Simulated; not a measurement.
# NHS (singlet): one geometry, many settings at distance N1–S2 = 1.555 Å

What do other methods and options give for NHS (singlet) at this geometry, and how long do they take?

The runs use an electronic-structure code, Gaussian basis; the settings change from run to run.

23 further runs of the same task are left out: 2 for a known fault of the program, 1 for a mislabelled method, 17 that didn't finish, 3 set aside as unsound or not needed.

## Step 1: The geometry

The geometry derives from a PBE0/def2-TZVP stationary point (not a proven minimum). One bond is set to the value named and the two fragments are kept rigid.

3 atoms, charge 0, spin multiplicity 1.

Atoms are counted from 1 here; the program's logs count them from 0.

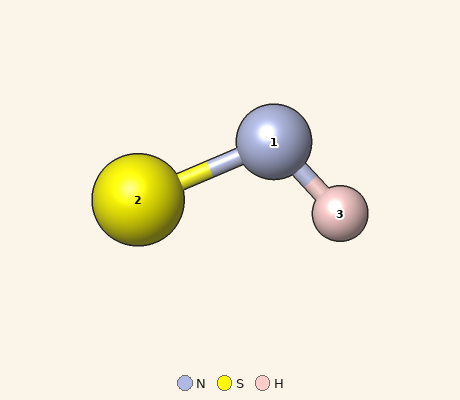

The geometry (nitrogen light blue, sulfur yellow, hydrogen pink); atoms are numbered from 1 in the order of the file.

## Step 2: BCCD(T) on RHF/6-31G

in.yaml

```yaml
crystal:
  periodic: [false, false, false]
  atoms:
    - {symbol: N, position_ang: [0.000000, -0.127563, 1.043850]}
    - {symbol: S, position_ang: [0.000000, 0.030547, -0.502691]}
    - {symbol: H, position_ang: [0.000000, 0.800886, 1.486090]}
basis:
  gaussian: {orbitals: 6-31G, point_charges: [{charge: -1.00, position_ang: [4.420, -0.827, -0.348]}]}
magnetization: {spin_polarized: false}
correlation: {method: bccd_t, electrons: valence}
scf: {lower_state_search: light}
output: {forces: true}
```

Command:

```console
$ dft run in.yaml --threads 1 --pin off --events-out ev --progress --plain --max-ram 2393MiB
```

The program printed (excerpt; [...] marks lines left out):

```text
Functional definition: HF
  name "HF"
  cite "Fock, Z. Phys. 61, 126 (1930) doi:10.1007/BF01340294"
  parent pbe
[...]
305 factors; integrals over basis functions are off by at most 2.6e-4 eV
[...]
mean field -12309.89405866 eV, -452.3802627100 hartree, gradient 3.7e-6 eV, S^2 0.000000; 1 other end points of the search recorded, 0 dependent functions left out; unrestricted orbitals would lower it
determinant -12309.89405866 eV, -452.3802627100 hartree, with singles and doubles -12315.04581488 eV, -452.5695862588 hartree
determinant -12306.93204628 eV, -452.2714107625 hartree, with singles and doubles -12312.02969070 eV, -452.4587457398 hartree
6 core orbitals not correlated: weight in the atoms' cores, before any rotation towards them, 1.000 or more for the frozen orbitals, at most 0.000 for the correlated occupied ones
reference -12309.89405866 eV, -452.3802627100 hartree; 6, 6 occupied and 12, 12 virtual orbitals, 305 factors
second order -4.88382027 eV of doubles, -0.00000000 eV of singles
cycle   1  -5.13142095 eV  change    2.0e-2 eV  update   1.1e-2
[...]
cycle  12  -5.13493549 eV  change    2.2e-7 eV  update   1.1e-6
perturbative correction -0.16739555 eV, -0.0061516729 hartree
[...]
Total energy: -12315.19638970 eV, -452.5751197815 hartree
Atom 0 at     0.000000    -0.127563     1.043850 Å, force    -0.347804    -0.531011     5.647202 eV/Å
Atom 1 at     0.000000     0.030547    -0.502691 Å, force     0.134981     0.175306    -6.485790 eV/Å
Atom 2 at     0.000000     0.800886     1.486090 Å, force     0.260156     0.288739     0.844884 eV/Å
Dipole moment:     0.077586     0.388424    -0.014715 e Å
```

Wall time 0.51 s (1 thread of Arm Neoverse V2, shared host).

From the report: correlation -5.3023 eV; largest double amplitude 0.20.

## Step 3: HF/6-31G

in.yaml

```yaml
crystal:
  periodic: [false, false, false]
  atoms:
    - {symbol: N, position_ang: [0.000000, -0.127563, 1.043850]}
    - {symbol: S, position_ang: [0.000000, 0.030547, -0.502691]}
    - {symbol: H, position_ang: [0.000000, 0.800886, 1.486090]}
basis:
  gaussian: {orbitals: 6-31G, point_charges: [{charge: -0.50, position_ang: [3.892, 0.633, -0.633]}]}
magnetization: {spin_polarized: false}
hamiltonian: {xc: hf}
accuracy: high
scf: {lower_state_search: light}
output: {forces: true, orbitals: {seedname: orbitals}}
```

Same command.

The program printed (excerpt; [...] marks lines left out):

```text
Functional definition: HF
  name "HF"
  cite "Fock, Z. Phys. 61, 126 (1930) doi:10.1007/BF01340294"
  parent pbe
[...]
533 factors; integrals over basis functions are off by at most 3.1e-9 eV
[...]
mean field -12309.92727919 eV, -452.3814835417 hartree, gradient 5.9e-8 eV, S^2 0.000000; 0 other end points of the search recorded, 0 dependent functions left out
[...]
reference -12309.92727919 eV, -452.3814835417 hartree; 12, 12 occupied and 12, 12 virtual orbitals, 533 factors
Total energy: -12309.92727919 eV, -452.3814835417 hartree
Atom 0 at     0.000000    -0.127563     1.043850 Å, force    -0.107887     1.009878     3.225630 eV/Å
Atom 1 at     0.000000     0.030547    -0.502691 Å, force     0.055905    -0.118143    -3.569021 eV/Å
Atom 2 at     0.000000     0.800886     1.486090 Å, force     0.103444    -0.908627     0.331680 eV/Å
Dipole moment:     0.043503     0.438683     0.000598 e Å
```

Run time: 0.36 s. Hardware: 1 thread of Arm Neoverse V2, shared host.

## Step 4: CISDT/STO-3G

in.yaml

```yaml
crystal:
  periodic: [false, false, false]
  atoms:
    - {symbol: N, position_ang: [0.000000, -0.127563, 1.043850]}
    - {symbol: S, position_ang: [0.000000, 0.030547, -0.502691]}
    - {symbol: H, position_ang: [0.000000, 0.800886, 1.486090]}
basis:
  gaussian: {orbitals: STO-3G}
correlation: {active_space: {ras: {orbitals: [6, 0, 3], electrons: 12, max_holes: 3, max_particles: 3}, fixed_orbitals: true}}
scf: {lower_state_search: off}
```

Same command.

The program printed:

```text
Functional definition: HF
  name "HF"
  cite "Fock, Z. Phys. 61, 126 (1930) doi:10.1007/BF01340294"
  parent pbe
  exchange = exact_x
  correlation = 0
these checks for a lower state are left out or cut short: stability, starts, cluster_reference, orbital_swaps, neighbouring_geometries, increment
173 factors; integrals over basis functions are off by at most 2.2e-5 eV
mean field evaluation 1: about -12173.8650 eV, gradient 6.2e0 eV
mean field evaluation 2: about -12173.9071 eV, gradient 6.3e0 eV
mean field evaluation 4: about -12174.0524 eV, gradient 1.4e0 eV
mean field evaluation 8: about -12174.0614 eV, gradient 7.2e-3 eV
mean field -12174.06135789 eV, -447.3885030274 hartree, gradient 2.1e-6 eV, S^2 0.000000; 0 other end points of the search recorded, 0 dependent functions left out
reference -12174.06135789 eV, -447.3885030274 hartree; 12, 12 occupied and 3, 3 virtual orbitals, 173 factors
state -12177.45694915 eV, -447.5132887047 hartree
Total energy: -12177.45694915 eV, -447.5132887047 hartree
Checks for a lower state left out: stability, starts, cluster_reference, orbital_swaps, neighbouring_geometries, increment
```

It took 0.15 s on 1 thread of Arm Neoverse V2, shared host.

From the report: 1,043 determinants.

## Step 5: MP2 on UHF/6-31++G**

in.yaml

```yaml
crystal:
  periodic: [false, false, false]
  atoms:
    - {symbol: N, position_ang: [0.000000, -0.127563, 1.043850]}
    - {symbol: S, position_ang: [0.000000, 0.030547, -0.502691]}
    - {symbol: H, position_ang: [0.000000, 0.800886, 1.486090]}
basis:
  gaussian: {orbitals: "6-31++G**"}
magnetization: {spin_polarized: true, initial_magnetization: 0}
correlation: {method: mp2, electrons: all}
```

The command is unchanged.

The program printed (excerpt; [...] marks lines left out):

```text
Functional definition: HF
  name "HF"
  cite "Fock, Z. Phys. 61, 126 (1930) doi:10.1007/BF01340294"
  parent pbe
[...]
429 factors; integrals over basis functions are off by at most 6.1e-4 eV
[...]
mean field -12312.52441346 eV, -452.4769264658 hartree, gradient 1.9e-6 eV, S^2 0.748084; 21 other end points of the search recorded, 0 dependent functions left out
reference -12312.52441346 eV, -452.4769264658 hartree; 12, 12 occupied and 36, 36 virtual orbitals, 429 factors
second order -7.54136430 eV of doubles, -0.00000000 eV of singles
Total energy: -12320.06577776 eV, -452.7540664920 hartree
```

Wall time 2.5 s (1 thread of Arm Neoverse V2, shared host).

From the report: ⟨S²⟩ of the determinant 0.748 (pure singlet: 0.00). The determinant is far from a pure spin state, so its energy mixes those of several spin states (harmless only where they are near-degenerate, as at dissociation).

## Step 6: CCSD on UHF/cc-pVDZ

in.yaml, as its differences from that of step 5:

```diff
@@ -7,4 +7,6 @@
 basis:
-  gaussian: {orbitals: "6-31++G**"}
+  gaussian: {orbitals: cc-pVDZ}
 magnetization: {spin_polarized: true, initial_magnetization: 0}
-correlation: {method: mp2, electrons: all}
+correlation: {method: ccsd, electrons: valence}
+accuracy: high
+output: {forces: true}
```

Same command.

The program printed (excerpt; [...] marks lines left out):

```text
Functional definition: HF
  name "HF"
  cite "Fock, Z. Phys. 61, 126 (1930) doi:10.1007/BF01340294"
  parent pbe
[...]
760 factors; integrals over basis functions are off by at most 3.6e-9 eV
[...]
mean field -12313.03364972 eV, -452.4956405532 hartree, gradient 9.5e-8 eV, S^2 0.759840; 22 other end points of the search recorded, 0 dependent functions left out
determinant -12313.03364972 eV, -452.4956405532 hartree, with singles and doubles -12321.19982868 eV, -452.7957420948 hartree
determinant -12312.95290149 eV, -452.4926731106 hartree, with singles and doubles -12321.31109601 eV, -452.7998310938 hartree
determinant -12312.92760639 eV, -452.4917435329 hartree, with singles and doubles -12320.74137113 eV, -452.7788940908 hartree
determinant -12312.90829074 eV, -452.4910336957 hartree, with singles and doubles -12321.26951074 eV, -452.7983028631 hartree
[...]
determinant -12312.69673391 eV, -452.4832591256 hartree, with singles and doubles -12321.35278053 eV, -452.8013629715 hartree
6 core orbitals not correlated: weight in the atoms' cores, before any rotation towards them, 1.000 or more for the frozen orbitals, at most 0.000 for the correlated occupied ones
reference -12312.69673391 eV, -452.4832591256 hartree; 6, 6 occupied and 25, 25 virtual orbitals, 760 factors
second order -8.12574022 eV of doubles, -0.00000000 eV of singles
cycle   1  -8.65603891 eV  change    7.7e-6 eV  update   3.9e-6
[...]
cycle  15  -8.65603261 eV  change  -6.5e-10 eV  update  3.2e-10
[...]
Total energy: -12321.35276652 eV, -452.8013624569 hartree
Atom 0 at     0.000000    -0.127563     1.043850 Å, force    -0.000000    -0.631212     1.763689 eV/Å
Atom 1 at     0.000000     0.030547    -0.502691 Å, force     0.000000     0.230701    -1.892451 eV/Å
Atom 2 at     0.000000     0.800886     1.486090 Å, force     0.000000     0.400511     0.128762 eV/Å
Dipole moment:     0.000000     0.313520     0.002038 e Å
```

Wall time 11 s (1 thread of Arm Neoverse V2, shared host).

From the report: ⟨S²⟩ of the determinant 0.000 (pure singlet: 0.00); correlation -8.6560 eV; T1 0.015; largest double amplitude 0.17.

## Step 7: CCSD(T) on UHF/cc-pVDZ

in.yaml, as its differences from that of step 6:

```diff
@@ -9,4 +9,2 @@
 magnetization: {spin_polarized: true, initial_magnetization: 0}
-correlation: {method: ccsd, electrons: valence}
-accuracy: high
-output: {forces: true}
+correlation: {method: ccsd_t, electrons: all, diis_vectors: 4}
```

Launched as before.

The program printed (excerpt; [...] marks lines left out):

```text
Functional definition: HF
  name "HF"
  cite "Fock, Z. Phys. 61, 126 (1930) doi:10.1007/BF01340294"
  parent pbe
[...]
374 factors; integrals over basis functions are off by at most 1.1e-3 eV
[...]
mean field -12313.03356798 eV, -452.4956375494 hartree, gradient 3.9e-6 eV, S^2 0.759821; 22 other end points of the search recorded, 0 dependent functions left out
determinant -12313.03356798 eV, -452.4956375494 hartree, with singles and doubles -12321.41867926 eV, -452.8037847054 hartree
determinant -12312.95283230 eV, -452.4926705678 hartree, with singles and doubles -12321.52922930 eV, -452.8078473442 hartree
determinant -12312.92751627 eV, -452.4917402208 hartree, with singles and doubles -12320.96048842 eV, -452.7869465023 hartree
determinant -12312.90820737 eV, -452.4910306318 hartree, with singles and doubles -12321.48787514 eV, -452.8063276069 hartree
[...]
determinant -12309.77152597 eV, -452.3757597164 hartree, with singles and doubles -12318.73550235 eV, -452.7051797725 hartree
determinant -12313.03356798 eV, -452.4956375494 hartree, with singles and doubles -12321.53400401 eV, -452.8080228118 hartree
determinant -12312.95283230 eV, -452.4926705678 hartree, with singles and doubles -12321.54031901 eV, -452.8082548835 hartree
determinant -12312.90820737 eV, -452.4910306318 hartree, with singles and doubles -12321.54879030 eV, -452.8085661979 hartree
determinant -12312.69667224 eV, -452.4832568592 hartree, with singles and doubles -12321.57043677 eV, -452.8093616910 hartree
reference -12312.69667224 eV, -452.4832568592 hartree; 12, 12 occupied and 25, 25 virtual orbitals, 374 factors
second order -8.37298975 eV of doubles, -0.00000000 eV of singles
cycle   1  -8.87375749 eV  change    7.0e-6 eV  update   3.9e-6
perturbative correction -0.34637202 eV, -0.0127289370 hartree
Total energy: -12321.91680175 eV, -452.8220903691 hartree
```

Wall time 14 s (1 thread of Arm Neoverse V2, shared host).

From the report: ⟨S²⟩ of the determinant 0.000 (pure singlet: 0.00); correlation -9.2201 eV; T1 0.011; largest double amplitude 0.17.

## Step 8: The runs in one table

```csv
level,correlated,functions,energy (eV),time
BCCD(T) on RHF/6-31G (beside a point charge),valence,24,-12315.1964,0.51 s
HF/6-31G (beside a point charge),,24,-12309.9273,0.36 s
CISDT/STO-3G,valence,15,-12177.4569,0.15 s
MP2 on UHF/6-31++G**,all,48,-12320.0658,2.5 s
CCSD on UHF/cc-pVDZ,valence,37,-12321.3528,11 s
CCSD(T) on UHF/cc-pVDZ,all,37,-12321.9168,14 s
```

## Step 9: What came out

| quantity | value |
| --- | --- |
| runs | 6 |
| quickest | CISDT/STO-3G, 0.15 s |
| slowest | CCSD(T) on UHF/cc-pVDZ, 14 s |

**Reading.** Total energies in different bases, with other cores or another treatment of relativity can't be set against each other. CCSD(T) on UHF/cc-pVDZ took 94 times as long as CISDT/STO-3G; the jobs differ in more than the method.
